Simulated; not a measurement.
# Sensitivity of the G0W0 gap of SiO2 (Stishovite)

Aim: change settings of a G0W0 run on SiO2 (Stishovite) and see what moves.

Method: G0W0 on PBE, plane waves, PAW; PAW set soft_1.

### Step 1. Set-up

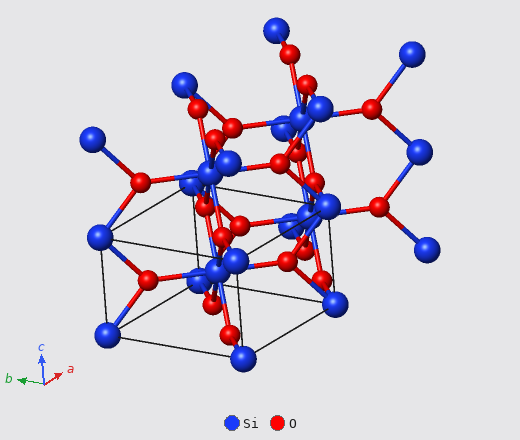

The starting structure, seen from a free direction (silicon blue, oxygen red). 2×1×2 cells are drawn. Some periodic images of atoms are drawn too.

The cell and positions come from the Crystallography Open Database and are kept as given unless a step says otherwise.

### Step 2. The base run: 4×4×6 mesh, 105 empty bands, screening to 100 eV, PAW set soft_1 files

Now the one-shot GW correction: screening in the RPA, then the self-energy of the levels asked for. This step takes PAW set soft_1 files.

File input.yaml:

```yaml
crystal:
  lattice:
    - [4.1773, 0.0, 0.0]
    - [0.0, 4.1773, 0.0]
    - [0.0, 0.0, 2.6652]
  atoms:
    - { symbol: Si, position: [0.0, 0.0, 0.0] }
    - { symbol: Si, position: [0.5, 0.5, 0.5] }
    - { symbol: O, position: [0.3059, 0.3059, 0.0] }
    - { symbol: O, position: [0.1941, 0.8059, 0.5] }
    - { symbol: O, position: [0.6941, 0.6941, 0.0] }
    - { symbol: O, position: [0.8059, 0.1941, 0.5] }
kpoints:
  mp_grid: { grid: [4, 4, 6] }
hamiltonian:
  xc: pbe
  pseudopotentials: { kind: paw, paw: { folder: soft_1 } }
scf:
  occupations: { method: fixed }
gw:
  n_empty_bands: 105
  ecut_chi: 100
  qp_bands: [v2, c2]
  qp_kpoints: band_edges
  screening: { model: contour_deformation }
```

Run with:

```bash
$ dft run input.yaml --threads 2 --pin off --max-ram 73728MiB --backend cuda --events-out ev --progress --plain --runs-dir out --devices 1 --max-vram 13GiB
```

Numbers of over 12 decimals in the logs are rounded to 6 here.

The log of the run:

```text
GPUs: using 1 of 1 available (devices: 1).
Engine: dft, x86_64-unknown-linux-gnu
Pseudopotentials: kind: paw
Pseudopotential: Si, paw, valence charge 4, recommended cutoff 420 eV (normal), soft_1/Si.paw
Pseudopotential: O, paw, valence charge 6, recommended cutoff 420 eV (normal), soft_1/O.paw
Functional definition: PBE
  parameter kappa = 0.804
  parameter beta = 0.066725
  exchange = pbe_x(kappa = kappa, mu = beta*pi^2/3)
  correlation = pbe_c(beta = beta)
device memory: the entry about to start is reckoned to put 0.6 GiB on a device that reports 73.4 GiB free (of which the cap on the GPU budget leaves the run 13.0 GiB)
GPU FFT provider: cuFFT
GPU libraries: cuBLAS 13.8.2, cuFFT 12.4.0, cuSOLVER 12.3.4
Crystal: 6 atoms, lattice volume = 46.507 Å³
Basis set: ecut = 420 eV, 913 PW (Γ)
Bands: 22, of which v1, the nominal top of the filled ones, is band 16 counted from 1 (15 counted from 0)
Symmetry: 16 space group operations
Space group: P42/mnm (ITA 136), of the structure as read, at distance tolerance 3.6e-5 Å
k-points: 24 of 96
Non-local potential: Si, projectors of the file, l = 0: 2, l = 1: 2, l = 2: 1
Non-local potential: O, projectors of the file, l = 0: 2, l = 1: 2, l = 2: 1
PAW form: soft (Blöchl's): semilocal exchange-correlation on the pseudo side does not see the compensation charge
PAW one-centre angular grid: Si, 110 points (default); XC on 64 Gauss nodes
PAW one-centre angular grid: O, 110 points (default); XC on 64 Gauss nodes
Initial density: superposition of atomic densities (chi_scale 0.1, normalization cell, long waves kept (reshape's long-wave potential 0.00 eV rms))
Initial wavefunctions: pseudopotential atomic-orbital guess
GPU buffer pool allocated for 16200 grid points (all kernels)
GPU transforms: local potential and band sums: pruned to the plane-wave sphere, on 27×27×18
Functional: x = pbe(κ = 0.804, μ = 0.219515), c = pbe(β = 0.066725)
SCF iter   1: F=—  HF=-3549.223019 eV  |F-HF|=—  |Δ(HF+E_count)|=         —  Δρ=1.50e-1  dr2=8.34e0  ethr=3.10e-3  ⟨swp⟩=4.2  Hψ=2371  notcnv=0  defer=95
preconditioner: auto → none  [insulator: Δε(μ)=6.760 eV  Ē_g=19.708 eV  n_scr=10 (ndim 8)  ℏωp=30.8 eV  f_vac=0.000  ε∞_Penn≈3.4]
SCF iter   2: F=—  HF=-3547.098058 eV  |F-HF|=—  |Δ(HF+E_count)|=    2.12e0  Δρ=6.51e-2  dr2=7.17e-1  ethr=3.10e-3  ⟨swp⟩=3.5  Hψ=1361  notcnv=0  defer=85
SCF iter   3: F=—  HF=-3546.955035 eV  |F-HF|=—  |Δ(HF+E_count)|=   1.43e-1  Δρ=2.38e-2  dr2=9.28e-2  ethr=2.24e-3  ⟨swp⟩=2.8  Hψ=1075  notcnv=0  defer=94
SCF iter   4: F=—  HF=-3546.986351 eV  |F-HF|=—  |Δ(HF+E_count)|=   3.13e-2  Δρ=1.61e-3  dr2=5.95e-4  ethr=2.90e-4  ⟨swp⟩=2.0  Hψ=546  notcnv=0  defer=96
[...]
E_xc         = -405.765658
  E_vxc        = -470.517031  (∫ρ·V_xc dr)
  E_paw        = -1678.690174  (= ΣΔE_a)
  E_vpaw       = -182.668987  (= ΣTr[D̂ρ^β])
  E_aug_tail   = 0.003176  (compensation charges beyond the density's cutoff)
  E_ewald      = -1740.190554
  E_smearing   = -0.000000  (= −TS)
  E_closure    = -0.000000  (closes the sum)
  Σ components = -3546.986789   (vs F -3546.986789, Δ=0.00e0)
--- Band table (eV; the first three rows and the last of 24) ---
  k-point 0: bands = [... 12 lower, 8.0623, 9.6842, 9.6842, 10.5688, 16.2122, 17.3228, 19.1131, 19.1131, ... 2 higher]
  k-point 1: bands = [... 12 lower, 6.9345, 9.4086, 9.4086, 10.2269, 17.3567, 19.1127, 20.5867, 20.5867, ... 2 higher]
  k-point 2: bands = [... 12 lower, 5.8556, 8.5893, 8.5893, 9.1392, 18.5857, 20.9556, 21.4025, 22.9259, ... 2 higher]
  k-point 23: bands = [... 12 lower, 8.8069, 8.8069, 9.0087, 9.0087, 17.7922, 17.7922, 21.6238, 21.6238, ... 2 higher]
--- G₀W₀: contour deformation, 5 samples at zero and on the imaginary axis and 2 off it, 96 q-points, 105 empty bands' worth ---
  eigenvalues of the whole cell's RPA ε∞ on this k-mesh (on a slab, of 1 + 4πα/V) = 3.2620, 3.2620, 3.4269; static W/v taken at q = 0 is 0.301278
  bands read: the sum over 121 bands ends inside a degenerate multiplet in 15 slots, whose members it reads at an even weight; the widest, k=0: bands 121 to 122 (counted from 1) at 1/2 each
  gw.qp_kpoints: band_edges: 5 of 24 stored k-points solved, in 1 pass; an edge of the gap read off the rows below is read off those points alone
    valence top: of the k-points left out ik 5 came nearest to being solved in a further pass, in band 16 (counted from 1, as in the quasiparticle table): it holds the edge there only if its correction is more favourable than any solved in that band by at least 0.597 eV; those differ by 0.367 eV
    conduction bottom: of the k-points left out ik 12 came nearest to being solved in a further pass, in band 17 (counted from 1, as in the quasiparticle table): it holds the edge there only if its correction is more favourable than any solved in that band by at least 1.178 eV; those differ by 0.217 eV
    ik  band        ε_KS         Σx   Σc(E_QP)       V_xc       Z   E_QP_lin       E_QP  E_QP is
     0    15      9.6842   -27.7919     4.7084   -22.0665  0.8177     8.6612     8.6671  root
     0    16     10.5688   -28.2711     4.9705   -22.2771  0.8154     9.5392     9.5453  root
     0    17     16.2122   -13.8563    -4.3026   -19.8468  0.8492    17.9122    17.9001  root
     0    18     17.3228    -7.7707    -4.4382   -13.6044  0.8627    18.7266    18.7183  root
     1    15      9.4086   -27.5900     4.7529   -21.7646  0.8168     8.3293     8.3361  root
     1    16     10.2269   -27.9564     4.9977   -21.8640  0.8148     9.1250     9.1322  root
     1    17     17.3567   -14.1979    -4.3605   -20.4636  0.8435    19.2785    19.2619  root
     1    18     19.1127    -9.3465    -4.6275   -15.7088  0.8505    20.8625    20.8475  root
[...]
23    15      9.0087   -27.4414     5.1419   -21.0296  0.8109     7.7281     7.7388  root
    23    16      9.0087   -27.4414     5.1419   -21.0296  0.8109     7.7281     7.7388  root
    23    17     17.7922   -11.8238    -4.4493   -18.1036  0.8505    19.6380    19.6228  root
    23    18     17.7922   -11.8238    -4.4493   -18.1036  0.8505    19.6380    19.6228  root
[key lines of the parts left out:]
SCF converged after 7 iterations
Free energy (F): -3546.986789 eV
Fermi energy:    10.568797 eV
```

The job ended after 13 s (1 × NVIDIA H100 80GB HBM3 (shared by 6 runs) with 2 threads of AMD EPYC 7R13 (Zen 3), shared host; peak memory 1.1 GiB; 5.6 s of CPU time).

Reading the cycles: dr2 is the Hartree energy of the density residual (eV), the measure of convergence; HF is the Harris–Foulkes estimate of the energy, which meets the free energy F at convergence.

This step gave:

| Quantity | Value |
| --- | --- |
| bands summed | 121 |
| RPA ε∞ on this mesh (eigenvalues) | 3.262, 3.262, 3.427 |
| plane waves in the screening matrix | 105 |
| q-points in the mesh | 96 |
| G0W0 gap on the mesh | 8.355 eV |
| k of the valence top | 0, 0, 0 |
| k of the conduction bottom | 0, 0, 0 |
| starting gap on the mesh | 5.643 eV |
| Z at the valence top | 0.8154 |
| Z at the conduction bottom | 0.8492 |
| least direct G0W0 gap on the computed points | 8.355 eV |

The gap on the mesh goes from 5.64 eV to 8.35 eV, a correction of +2.71 eV. Between the two edge states, bare exchange in place of the xc potential would open the gap by 11.98 eV, and correlation takes back 9.27 eV.

### Step 3. Variant: potentials

Other atomic data (norm-conserving) test the pseudisation: the cutoff goes from 420 to 1240 eV, with the same valence electrons.

This step: G0W0 on PBE, plane waves, norm-conserving pseudopotentials.

Changes to input.yaml since step 2:

```diff
@@ -16,3 +16,3 @@
   xc: pbe
-  pseudopotentials: { kind: paw, paw: { folder: soft_1 } }
+  pseudopotentials: { kind: nc }
 scf:
```

The log of the run:

```text
GPUs: using 1 of 1 available (devices: 1).
[...]
GPU FFT provider: cuFFT
GPU libraries: cuBLAS 13.8.2, cuFFT 12.4.0, cuSOLVER 12.3.4
Crystal: 6 atoms, lattice volume = 46.507 Å³
Basis set: ecut = 1240 eV, 4587 PW (Γ)
Bands: 22, of which v1, the nominal top of the filled ones, is band 16 counted from 1 (15 counted from 0)
Symmetry: 16 space group operations
[...]
k-points: 24 of 96
[...]
GPU buffer pool allocated for 73728 grid points (all kernels)
[...]
SCF iter   1: F=—  HF=-2095.295838 eV  |F-HF|=—  |Δ(HF+E_count)|=         —  Δρ=1.56e-1  dr2=8.52e0  ethr=3.10e-3  ⟨swp⟩=4.8  Hψ=2531  notcnv=0  defer=96
[...]
SCF iter   7: F=-2092.826511 eV  HF=-2092.826511 eV  |F-HF|=3.45e-9  |Δ(HF+E_count)|=   1.33e-7  Δρ=4.20e-6  dr2=3.58e-9  ethr=3.13e-10  ⟨swp⟩=10.2  Hψ=2320  notcnv=0
SCF 1 converged in 7 iterations: F = -2092.826511 eV  dr2 = 3.58e-9
[...]
0    15      9.7139   -27.8140     4.7069   -22.0720  0.8176     8.6728     8.6789  root
     0    16     10.5996   -28.2810     4.9653   -22.2739  0.8154     9.5515     9.5579  root
     0    17     16.2624   -13.8428    -4.3067   -19.8528  0.8493    17.9780    17.9657  root
     0    18     17.3290    -7.7327    -4.4434   -13.5816  0.8628    18.7429    18.7345  root
     1    15      9.4367   -27.6089     4.7515   -21.7667  0.8167     8.3391     8.3460  root
     1    16     10.2582   -27.9671     4.9928   -21.8618  0.8148     9.1382     9.1457  root
     1    17     17.3960   -14.1759    -4.3662   -20.4586  0.8436    19.3293    19.3124  root
     1    18     19.1213    -9.3229    -4.6326   -15.6988  0.8506    20.8798    20.8646  root
[...]
23    15      9.0421   -27.4541     5.1378   -21.0290  0.8109     7.7439     7.7549  root
    23    16      9.0421   -27.4541     5.1378   -21.0290  0.8109     7.7439     7.7549  root
    23    17     17.8177   -11.8095    -4.4515   -18.1007  0.8507    19.6728    19.6574  root
    23    18     17.8177   -11.8095    -4.4515   -18.1007  0.8507    19.6728    19.6574  root
[key lines of the parts left out:]
SCF converged after 7 iterations
Free energy (F): -2092.826511 eV
Fermi energy:    10.599586 eV
```

It took 23 s on 1 × NVIDIA H100 80GB HBM3 (shared by 6 runs) with 2 threads; peak memory 1.3 GiB; 29 s of CPU time.

The G0W0 gap on the mesh is 8.408 eV.

Against the base:

```csv
setting,base,variant
files,PAW set soft_1,norm-conserving
```

| quantity | variant | base |
| --- | --- | --- |
| starting gap on the mesh | 5.663 | 5.643 |
| G0W0 gap on the mesh | 8.408 | 8.355 |
| least direct G0W0 gap on the computed points | 8.408 | 8.355 |
| Z at the valence top | 0.815 | 0.815 |
| Z at the conduction bottom | 0.849 | 0.849 |

### Step 4. Variant: potentials

This step: G0W0 on PBE, plane waves, PAW.

Changes to input.yaml since step 3:

```diff
@@ -16,3 +16,3 @@
   xc: pbe
-  pseudopotentials: { kind: nc }
+  pseudopotentials: { kind: paw, source: dft }
 scf:
```

The log of the run:

```text
GPUs: using 1 of 1 available (devices: 1).
[...]
GPU FFT provider: cuFFT
GPU libraries: cuBLAS 13.8.2, cuFFT 12.4.0, cuSOLVER 12.3.4
Crystal: 6 atoms, lattice volume = 46.507 Å³
Basis set: ecut = 930 eV, 3025 PW (Γ)
Bands: 22, of which v1, the nominal top of the filled ones, is band 16 counted from 1 (15 counted from 0)
Symmetry: 16 space group operations
[...]
k-points: 24 of 96
[...]
GPU buffer pool allocated for 69120 grid points (all kernels)
[...]
SCF iter   1: F=—  HF=-3549.178155 eV  |F-HF|=—  |Δ(HF+E_count)|=         —  Δρ=1.52e-1  dr2=8.46e0  ethr=3.10e-3  ⟨swp⟩=5.0  Hψ=2620  notcnv=0  defer=95
[...]
SCF iter   7: F=-3546.791866 eV  HF=-3546.791866 eV  |F-HF|=7.44e-10  |Δ(HF+E_count)|=   5.45e-8  Δρ=7.83e-6  dr2=1.79e-8  ethr=3.13e-10  ⟨swp⟩=12.7  Hψ=2763  notcnv=0
SCF 1 converged in 7 iterations: F = -3546.791866 eV  dr2 = 1.79e-8
[...]
0    15      9.7153   -27.7921     4.6992   -22.0640  0.8175     8.6803     8.6864  root
     0    16     10.5964   -28.2667     4.9616   -22.2700  0.8152     9.5550     9.5613  root
     0    17     16.2229   -13.8424    -4.3078   -19.8421  0.8490    17.9270    17.9148  root
     0    18     17.3317    -7.5832    -4.4673   -13.5264  0.8623    18.8169    18.8075  root
     1    15      9.4390   -27.5779     4.7429   -21.7564  0.8166     8.3535     8.3603  root
     1    16     10.2545   -27.9545     4.9896   -21.8580  0.8147     9.1402     9.1476  root
     1    17     17.3647   -14.1682    -4.3690   -20.4462  0.8433    19.2905    19.2737  root
     1    18     19.1258    -9.1954    -4.6586   -15.6549  0.8500    20.9430    20.9267  root
[...]
23    15      9.0381   -27.4371     5.1349   -21.0230  0.8107     7.7482     7.7590  root
    23    16      9.0381   -27.4371     5.1349   -21.0230  0.8107     7.7482     7.7590  root
    23    17     17.7897   -11.7871    -4.4599   -18.0815  0.8503    19.6394    19.6241  root
    23    18     17.7897   -11.7871    -4.4599   -18.0815  0.8503    19.6394    19.6241  root
[key lines of the parts left out:]
SCF converged after 7 iterations
Free energy (F): -3546.791866 eV
Fermi energy:    10.596369 eV
```

Elapsed: 20 s, on 1 × NVIDIA H100 80GB HBM3 (shared by 6 runs) with 2 threads; peak memory 1.2 GiB; 28 s of CPU time.

The G0W0 gap on the mesh is 8.354 eV.

Against the base:

| setting | base | variant |
| --- | --- | --- |
| files | PAW set soft_1 | hard PAW |

```csv
quantity,variant,base
starting gap on the mesh,5.627,5.643
G0W0 gap on the mesh,8.354,8.355
least direct G0W0 gap on the computed points,8.354,8.355
Z at the valence top,0.815,0.815
Z at the conduction bottom,0.849,0.849
```

### Step 5. Variant: frequency model

A plasmon pole stands in for the full frequency dependence of the screening; this run shows what that costs in accuracy.

This step: G0W0 on PBE, plane waves, PAW; PAW set soft_1.

Changes to input.yaml since step 4:

```diff
@@ -16,3 +16,3 @@
   xc: pbe
-  pseudopotentials: { kind: paw, source: dft }
+  pseudopotentials: { kind: paw, paw: { folder: soft_1 } }
 scf:
@@ -24,2 +24,2 @@
   qp_kpoints: band_edges
-  screening: { model: contour_deformation }
+  screening: { model: godby_needs }
```

The log of the run:

```text
GPUs: using 1 of 1 available (devices: 1).
[...]
GPU FFT provider: cuFFT
GPU libraries: cuBLAS 13.8.2, cuFFT 12.4.0, cuSOLVER 12.3.4
Crystal: 6 atoms, lattice volume = 46.507 Å³
Basis set: ecut = 420 eV, 913 PW (Γ)
Bands: 22, of which v1, the nominal top of the filled ones, is band 16 counted from 1 (15 counted from 0)
Symmetry: 16 space group operations
[...]
k-points: 24 of 96
[...]
GPU buffer pool allocated for 16200 grid points (all kernels)
[...]
SCF iter   1: F=—  HF=-3549.223019 eV  |F-HF|=—  |Δ(HF+E_count)|=         —  Δρ=1.50e-1  dr2=8.34e0  ethr=3.10e-3  ⟨swp⟩=4.2  Hψ=2371  notcnv=0  defer=95
[...]
SCF iter   7: F=-3546.986789 eV  HF=-3546.986789 eV  |F-HF|=1.00e-9  |Δ(HF+E_count)|=   5.33e-8  Δρ=3.31e-6  dr2=4.11e-9  ethr=3.13e-10  ⟨swp⟩=9.7  Hψ=2252  notcnv=0
SCF 1 converged in 7 iterations: F = -3546.986789 eV  dr2 = 4.11e-9
[...]
0    15      9.6842   -27.7919     4.7291   -22.0665  0.8240     8.6840     8.6878  root
     0    16     10.5688   -28.2711     4.9933   -22.2771  0.8216     9.5629     9.5681  root
     0    17     16.2122   -13.8563    -4.2930   -19.8468  0.8529    17.9188    17.9096  root
     0    18     17.3228    -7.7707    -4.4247   -13.6044  0.8666    18.7383    18.7318  root
     1    15      9.4086   -27.5900     4.7719   -21.7646  0.8235     8.3503     8.3551  root
     1    16     10.2269   -27.9564     5.0163   -21.8640  0.8214     9.1464     9.1508  root
     1    17     17.3567   -14.1979    -4.3431   -20.4636  0.8478    19.2912    19.2793  root
     1    18     19.1127    -9.3465    -4.6018   -15.7088  0.8538    20.8792    20.8732  root
[...]
23    15      9.0087   -27.4414     5.1479   -21.0296  0.8184     7.7432     7.7447  root
    23    16      9.0087   -27.4414     5.1479   -21.0296  0.8184     7.7432     7.7447  root
    23    17     17.7922   -11.8238    -4.4336   -18.1036  0.8549    19.6512    19.6385  root
    23    18     17.7922   -11.8238    -4.4336   -18.1036  0.8549    19.6512    19.6385  root
[key lines of the parts left out:]
SCF converged after 7 iterations
Free energy (F): -3546.986789 eV
Fermi energy:    10.568797 eV
```

Elapsed: 11 s, on 1 × NVIDIA H100 80GB HBM3 (shared by 6 runs) with 2 threads; peak memory 1.1 GiB.

The G0W0 gap on the mesh is 8.342 eV.

Against the base:

```
        setting                 base       variant
frequency model  contour deformation  plasmon pole
```

```csv
quantity,variant,base
starting gap on the mesh,5.643,5.643
G0W0 gap on the mesh,8.342,8.355
least direct G0W0 gap on the computed points,8.342,8.355
Z at the valence top,0.822,0.815
Z at the conduction bottom,0.853,0.849
```

### Step 6. Summary of results

- base: 8.35 eV, 13 s
- potentials: 8.41 eV, 23 s
- potentials: 8.35 eV, 20 s
- frequency model: 8.34 eV, 11 s

In words: Potentials: the gap moves by +0.05 eV (the plane-wave cutoff goes from 420 to 1240 eV). Potentials: the gap moves by −0.001 eV (the plane-wave cutoff goes from 420 to 930 eV). Frequency model: the gap moves by −0.01 eV. All runs here use a coarse mesh and modest cutoffs; they test settings and are not final values. The 4×4×6 mesh is coarse for this cell (its supercell is 16 Å along the shortest edge). The RPA ε∞ on it, from the PBE start, is 3.26 and 3.43; such meshes misread the long-range screening, most where the gap is narrow.

[Paths, hosts, dates, memory and timing lines, banners, echoed tables and standing remarks are left out of the program output.]

[Logs are printed without paths, hosts, clocks, repeated set-up lines and the standing remarks that a program may print on its own settings, such as how far it seeks lower states.]

[Runs of the session that timed out or met a known fault of the program may be left out.]

[Cells called generated may have been cut or substituted from an entry of the Crystallography Open Database or the Materials Project.]

[Hosts, paths, dates, database ids (printed as entryN), source tags and the programs' standing remarks are cut or masked in the printed files.]
